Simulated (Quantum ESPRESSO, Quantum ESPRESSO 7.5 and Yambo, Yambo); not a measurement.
# AgBr (Fm-3m): G0W0 with and without spin-orbit coupling

Wanted: the effect of spin-orbit coupling on the quasiparticle gap of AgBr (Fm-3m).

Calculated with Quantum ESPRESSO 7.5 and Yambo 5.3.0; PBE and many-body steps on it, plane waves.

The database entry behind the starting cell differs from later determinations by our own check (about 0.6 % short of the room-temperature cell), so it need not match the best structure at ambient conditions.

## 1. The starting structure

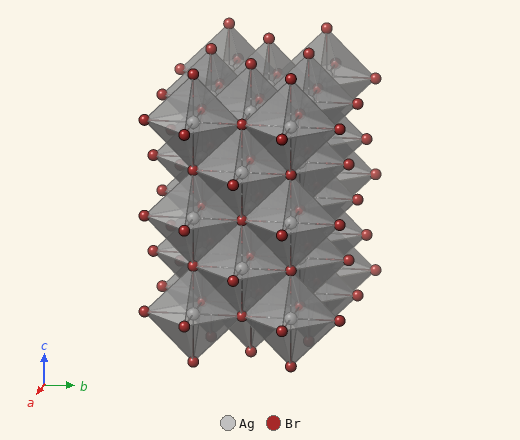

The starting structure, seen slightly off an axis (silver light grey, bromine red). 2×1×2 cells are drawn. This picture shows the conventional cell, with its axes. Some periodic images of atoms are drawn too.

The cell and positions come from the Crystallography Open Database and are kept as given unless a step says otherwise.

## 2. Empty states on the mesh, 4×4×4 mesh, 245 bands

This step: Quantum ESPRESSO 7.5; DFT, PBE, plane waves, norm-conserving pseudopotentials.

The sums over transitions need many empty states on a uniform mesh; this step solves for them.

File pw.in:

```
&control
  calculation = 'nscf'
  prefix = 'x'
  outdir = 'o'
  pseudo_dir = 'pseudo'
/
&system
  ibrav = 0
  nat = 2
  ntyp = 2
  ecutwfc = 76.0
  nbnd = 245
  force_symmorphic = .true.
/
&electrons
  conv_thr = 1e-9
  electron_maxstep = 80
  diago_full_acc = .true.
  diago_thr_init = 5e-6
/
ATOMIC_SPECIES
  Ag 107.87 Ag.upf
  Br 79.904 Br.upf
CELL_PARAMETERS angstrom
  -0.0000000000 2.8701500000 2.8701500000
  2.8701500000 0.0000000000 2.8701500000
  2.8701500000 2.8701500000 0.0000000000
ATOMIC_POSITIONS crystal
  Ag 0.0000000000 0.0000000000 0.0000000000
  Br 0.5000000000 0.5000000000 0.5000000000
K_POINTS automatic
  4 4 4 0 0 0
```

Run with:

```
> OMP_NUM_THREADS=1 mpirun -n 4 pw.x -nk 4 -in pw.in > pw.out
```

The program printed:

```text
Program PWSCF v.7.5 starts

     This program is part of the open-source Quantum ESPRESSO suite
     for quantum simulation of materials; please cite
         "P. Giannozzi et al., J. Phys.:Condens. Matter 21 395502 (2009);
         "P. Giannozzi et al., J. Phys.:Condens. Matter 29 465901 (2017);
         "P. Giannozzi et al., J. Chem. Phys. 152 154105 (2020);
     in publications or presentations arising from this work. More details at

     Atomic positions and unit cell read from directory:
     o/x.save/

     Message from routine setup:
[...]
66.8888  67.6590  68.1242  68.7897  69.2319  69.2319  71.0270  71.0270
     [... 19 further rows ...]
   159.5028 159.5996 159.5996 161.1093 161.1093 161.8472 161.9810 161.9810
   162.7754 164.1132 164.1214 164.1214 164.6484

          k = 0.3536 0.0000 0.0000 (  3591 PWs)   bands (ev):

     [... further k-points ...]

     highest occupied, lowest unoccupied level (ev):     9.7176   10.3900

     XML data file, pseudopotentials, collected wavefunctions

=------------------------------------------------------------------------------=
   JOB DONE.
=------------------------------------------------------------------------------=
```

Elapsed: 21 s, on 4 MPI ranks of Arm Neoverse V1, shared host; peak memory 0.51 GiB.

This step gave:

```
gap                                                           : 0.6724 eV
k of the valence top                                          : 0, 0, -0.5
k of the conduction bottom                                    : 0, 0, 0
least direct gap                                              : 2.604 eV
k points computed                                             : 8
lowest point of the top converged band, above the valence top : 154.4163 eV
```

On this mesh the gap is 0.672 eV.

The density comes from a self-consistent run that is not shown.

## 3. Conversion and set-up

This step: Yambo 5.3.0; conversion and set-up on PBE, plane waves, norm-conserving pseudopotentials.

The states are converted to the many-body program's format and the q mesh is built.

Run with:

```
> (cd o/x.save; p2y > p2y.log; mv SAVE ../..); yambo > setup.log
```

The program printed:

```text
 Yambo, version 5.3.0

 [02] CORE Variables Setup
 =========================

  [02.01] Unit cells
  ==================

  Cell kind             :  FCC
  Atoms in the cell     :  Ag  Br
  number of Ag atoms    :  1
  number of Br atoms    :  1

  List of atomic masses
  Mass of Ag    :  107.8700
  Mass of Br    :  79.90400

  List of atomic coordinates    : [cc]
  Ag1       :  0.000000  0.000000  0.000000  order 1
  Br1       :  5.423797  5.423797  5.423797  order 2

  Alat factors          :  5.423797  5.423797  5.423797 [a.u.]
  Direct lattice volume :  319.1100 [a.u.]
[...]
==========================================

 IBZ Q-points                                      :   8
 BZ  Q-points                                      :   64

 K/Q-points units:
 rlu = crystal or reduced units; cc = cartesian coordinates; iku = interal k-units

 Q [1]          [rlu]:  0.000000  0.000000  0.000000
 Q [2]          [rlu]:  0.11377E-17  0.11377E-17  0.25000
 Q [3]          [rlu]: -0.22755E-17 -0.22755E-17 -0.50000
[...]
Q [7]          [rlu]:  0.22019E-17 -0.50000     -0.50000
 Q [8]          [rlu]:  0.250000 -0.500000 -0.250000

  [03.01] X indexes
  =================

   [03.01.01] Sigma indexes
   ========================

 [06] Game Over & Game summary
```

## 4. Scalar-relativistic

Now the one-shot GW correction: screening in the RPA, then the self-energy of the levels asked for.

This step: G0W0 on PBE, plane waves, norm-conserving pseudopotentials.

File gw1.in:

```
HF_and_locXC
gw0
dyson
ppa
em1d
rim_cut
RandQpts= 1000000
RandGvec= 1 RL
EXXRLvcs= 76 Ry
VXCRLvcs= 304 Ry
Chimod= "HARTREE"
% BndsRnXp
 1 | 245 |
%
NGsBlkXp= 17 Ry
% LongDrXp
 1 | 1 | 1 |
%
% GbndRnge
 1 | 245 |
%
DysSolver= "n"
ExtendOut
PPAPntXp= 27.21138 eV
% QPkrange
 3 | 3 | 17 | 20 |
 1 | 1 | 17 | 20 |
%
```

Run with:

```
> OMP_NUM_THREADS=1 mpirun -n 4 yambo -F gw1.in -J gw1 -C gw1 > gw1.log
```

The program printed:

```text
 Yambo, version 5.3.0

 [02] CORE Variables Setup
 =========================

  [... cell, symmetries and grids as in the set-up ...]

  [02.05] Energies & Occupations
  ==============================

  [X] === General ===
  [X] Electronic Temperature                        :  0.000000  0.000000 [eV K]
  [X] Bosonic    Temperature                        :  0.000000  0.000000 [eV K]
  [X] Finite Temperature mode                       : no
  [X] El. density                                   :  0.76131E+24 [cm-3]
  [X] Fermi Level                                   :  9.717580 [eV]

  [X] === Gaps and Widths ===
  [X] Conduction Band Min                           :  0.672400 [eV]
  [X] Valence Band Max                              :  0.000000 [eV]
  [X] Filled Bands                                  :  18
  [X] Empty Bands                                   :   19  245
  [X] Direct Gap                                    :  2.604421 [eV]
  [X] Direct Gap localized at k                     :  1
  [X] Indirect Gap                                  :  0.672400 [eV]
  [X] Indirect Gap between kpts                     :  3  1
  [X] Last valence band width                       :  2.284116 [eV]
  [X] 1st conduction band width                     :  4.310293 [eV]

 [03] Transferred momenta grid and indexing
 ==========================================

 IBZ Q-points                                      :   8
 BZ  Q-points                                      :   64

 K/Q-points units:
 rlu = crystal or reduced units; cc = cartesian coordinates; iku = interal k-units

 Q [1]          [rlu]:  0.000000  0.000000  0.000000
 Q [2]          [rlu]:  0.11377E-17  0.11377E-17  0.25000
 Q [3]          [rlu]: -0.22755E-17 -0.22755E-17 -0.50000
 Q [4]          [rlu]: -0.11010E-17  0.25000      0.25000
 Q [5]          [rlu]:  0.15016E-16  0.25000      0.50000
 Q [6]          [rlu]: -0.22755E-17  0.25000     -0.25000
 Q [7]          [rlu]:  0.22019E-17 -0.50000     -0.50000
 Q [8]          [rlu]:  0.250000 -0.500000 -0.250000

 [04] Coloumb potential Random Integration (RIM)
 ===============================================

  [04.01] RIM initialization
  ==========================

  * Diagonal components only detected *

  8 x (sBL volume)        :  0.097165 [a.u.]
  sBZ random points       :  1000000
  Points outside the sBZ  :   7968281
  RL volume               :  0.777319 [a.u.]
  Integrated volume       :  0.780413 [a.u.]

  [04.02] RIM integrals
  =====================

  Gamma point sphere radius             :  0.083391 [a.u.]
  Points outside the sphere             :   800476
  [Int_sBZ(q=0) 1/q^2]*(Vol_sBZ)^(-1/3) =:  7.776341
                                 should be <:  7.795600

  Summary of Coulomb integrals for non-metallic bands |Q|[au] RIM/Bare

  Q [1] 0.100000E-4 0.997530 * Q [2] 0.250811 1.068455
  Q [4] 0.289612 1.066792 * Q [6] 0.409573 1.029758
  Q [5] 0.480267 1.022667 * Q [3] 0.501623 1.020719
  Q [7] 0.579224 1.017590 * Q [8] 0.647592 1.014588

 [05] Dipoles
 ============

  [05.01] Setup: observables and procedures
  =========================================

 [06] Dynamic Dielectric Matrix (PPA)
 ====================================

 [WR./gw1//ndb.pp]---------------------------------------------------------------
  Brillouin Zone Q/K grids (IBZ/BZ)                :    8   64    8   64
  RL vectors                                       :   4477 [WF]
  Coulomb cutoff potential                         : none
  Electronic Temperature                           :  0.000000 [K]
  Bosonic    Temperature                           :  0.000000 [K]
  PPA    diel. fun.  energies                      : Perdew, Burke & Ernzerhof(X)+Perdew, Burke & Ernzerhof(C)
  wavefunctions                                    : Perdew, Burke & Ernzerhof(X)+Perdew, Burke & Ernzerhof(C)
  Global Gauge                                     : length
  X matrix size                                    :   387
  X band range                                     :    1  245
  X e/h energy range                               : -1.000000 -1.000000 [eV]
  X Time ordering                                  : R
  X Hxc Kernel                                     : HARTREE
  X Drude frequency                                :  0.000000  0.000000
  X poles                                          :  100.0000 [o/o]
  RL vectors in the sum                            :   4477
  [r,Vnl] included                                 : yes
  Field direction                                  :  0.577350E-5  0.577350E-5  0.577350E-5
  BZ energy Double Grid                            : no
  BZ energy DbGd points                            : 0
  BZ Q point size factor                           : -1.000000
  X Optical Averaged directions                    : none

 [07] Local Exchange-Correlation + Non-Local Fock
 ================================================

 [VXC] Plane waves :  28571
 [EXS] Plane waves :   3647

 QP @ state[ 1 ] K range:  1  1
 QP @ state[ 1 ] b range:  17  20
 QP @ state[ 2 ] K range:  3  3
 QP @ state[ 2 ] b range:  17  20

 [xc] Functional : Perdew, Burke & Ernzerhof(X)+Perdew, Burke & Ernzerhof(C)
 [xc] LIBXC used to calculate xc functional
  PP Number of Atomic Species                      :  2
  NLCC RL compoments                               :  28571
  PP Number of Atomic Species                      :  2
  NLCC RL compoments                               :  28571

 [xc] E_xc :  -26.50683 [Ha]
      E_xc :  -53.01365 [Ry]

  Local XC kind (lXC) : Perdew, Burke & Ernzerhof(X)+Perdew, Burke & Ernzerhof(C)
  Non-Local XC kind (nlXC) : Hartree-Fock

  Corrections @ K [1] :  [eV]
 <17|nlXC|17> = -19.87250  0.10251E-16 <17|lXC|17> = -14.93821 -0.37763E-15
 <18|nlXC|18> = -19.87259 -0.53056E-17 <18|lXC|18> = -14.93821  0.000000
 <19|nlXC|19> = -7.964384 -0.54305E-17 <19|lXC|19> = -11.69944  0.000000
 <20|nlXC|20> = -6.579030 -0.11387E-18 <20|lXC|20> = -11.72707  0.000000

  Corrections @ K [3] :  [eV]
 <17|nlXC|17> = -26.16305  0.33499E-19 <17|lXC|17> = -20.98153 -0.23602E-16
 <18|nlXC|18> = -26.16306 -0.20615E-16 <18|lXC|18> = -20.98153  0.21242E-15
 <19|nlXC|19> = -5.459484  0.65554E-19 <19|lXC|19> = -9.398565  0.000000
 <20|nlXC|20> = -9.525898 -0.92742E-18 <20|lXC|20> = -14.59550 -0.17702E-15

 [08] Dyson equation: Newton solver
 ==================================

  [08.01] G0W0 (W PPA)
  ====================

  [  GW  ] Bands range     :    1  245
  [GW/PPA] G damping       :  0.100000 [eV]

  QP @ state[ 1 ] K range:  1  1
  QP @ state[ 1 ] b range:  17  20
  QP @ state[ 2 ] K range:  3  3
  QP @ state[ 2 ] b range:  17  20

   Sc/G bands                                       :    1  245
   Sc/G damping                                     :  0.100000 ev
   Sc bands terminator                              : no
   Sx RL components                                 :   3647

   QP @ state[ 1 ] K range                          :  1  1
   QP @ state[ 1 ] b range                          :  17  20
   QP @ state[ 2 ] K range                          :  3  3
   QP @ state[ 2 ] b range                          :  17  20
   GF energies kind                                 : Perdew, Burke & Ernzerhof(X)+Perdew, Burke & Ernzerhof(C)
   GF WF`s kind                                     : Perdew, Burke & Ernzerhof(X)+Perdew, Burke & Ernzerhof(C)
   Xs energies kind                                 : Perdew, Burke & Ernzerhof(X)+Perdew, Burke & Ernzerhof(C)
   Xs WF`s kind                                     : Perdew, Burke & Ernzerhof(X)+Perdew, Burke & Ernzerhof(C)

 [11] Game Over & Game summary
```

Hardware: 4 MPI ranks.

Numbers from this step:

| Quantity | Value |
| --- | --- |
| G0W0 gap on the points computed | 2.086 eV |
| starting gap on the mesh | 0.6724 eV |
| k of the valence top | 0, 0, -0.5 |
| k of the conduction bottom | 0, 0, 0 |
| least direct G0W0 gap on the computed points | 4.523 eV |
| Z at the valence top | 0.8016 |
| Z at the conduction bottom | 0.8278 |

The gap on the mesh goes from 0.67 eV to 2.09 eV, a correction of +1.41 eV.

## 5. Empty states on the mesh, 4×4×4 mesh, 490 bands

This step: Quantum ESPRESSO 7.5; DFT, PBE with spin-orbit coupling, plane waves, norm-conserving pseudopotentials.

pw.in, as its differences from that of step 2:

```diff
@@ -11,4 +11,6 @@
   ecutwfc = 76.0
-  nbnd = 245
+  nbnd = 490
   force_symmorphic = .true.
+  noncolin = .true.
+  lspinorb = .true.
 /
```

Run with:

```
> OMP_NUM_THREADS=1 mpirun -n 4 pw.x -nk 4 -in pw.in > pw.out
```

The program printed:

```text
[banner, memory and clock lines left out]
Program PWSCF v.7.5 starts

     Atomic positions and unit cell read from directory:
     o/x.save/

     Message from routine setup:
     using ibrav=0 with symmetry is DISCOURAGED, use correct ibrav instead

     G-vector sticks info

     bravais-lattice index     =            0
     lattice parameter (alat)  =       7.6704  a.u.
     unit-cell volume          =     319.1100 (a.u.)^3
     number of atoms/cell      =            2
     number of atomic types    =            2
     number of electrons       =        36.00
[...]
k = 0.1768 0.1768-0.1768 (  3590 PWs)   bands (ev):

[...]
[... 50 further rows ...]
[...]
166.6534 166.6534

          k =-0.3536-0.3536 0.3536 (  3582 PWs)   bands (ev):

[...]
38.1964  38.1964  38.3799  38.3799  38.5509  38.5509  39.4543  39.4543
     [... 50 further rows ...]
   162.7780 162.7780 164.1059 164.1059 164.1141 164.1141 164.1330 164.1330
   164.6473 164.6473

          k = 0.3536 0.0000 0.0000 (  3591 PWs)   bands (ev):

     [... further k-points ...]

     highest occupied, lowest unoccupied level (ev):     9.8102   10.3980

     XML data file, pseudopotentials, collected wavefunctions
```

It took 2.2 min on 4 MPI ranks; peak memory 1.5 GiB.

This step gave:

| Quantity | Value |
| --- | --- |
| gap | 0.5878 eV |
| k of the valence top | 0, 0, -0.5 |
| k of the conduction bottom | 0, 0, 0 |
| least direct gap | 2.426 eV |
| k points computed | 8 |
| lowest point of the top converged band, above the valence top | 154.3259 eV |

On this mesh the gap is 0.588 eV.

The density comes from a self-consistent run that is not shown, made with spin-orbit coupling and fully relativistic files.

(Part 1 of 2 ends here.)

[Paths, hosts, dates, memory and timing lines, banners, echoed tables and standing remarks are left out of the program output.]

[Logs are printed without paths, hosts, clocks, repeated set-up lines and the standing remarks that a program may print on its own settings, such as how far it seeks lower states.]

[Runs of the session that timed out or met a known fault of the program may be left out.]

[Hosts, paths, dates, database ids (printed as entryN), source tags and the programs' standing remarks are cut or masked in the printed files.]
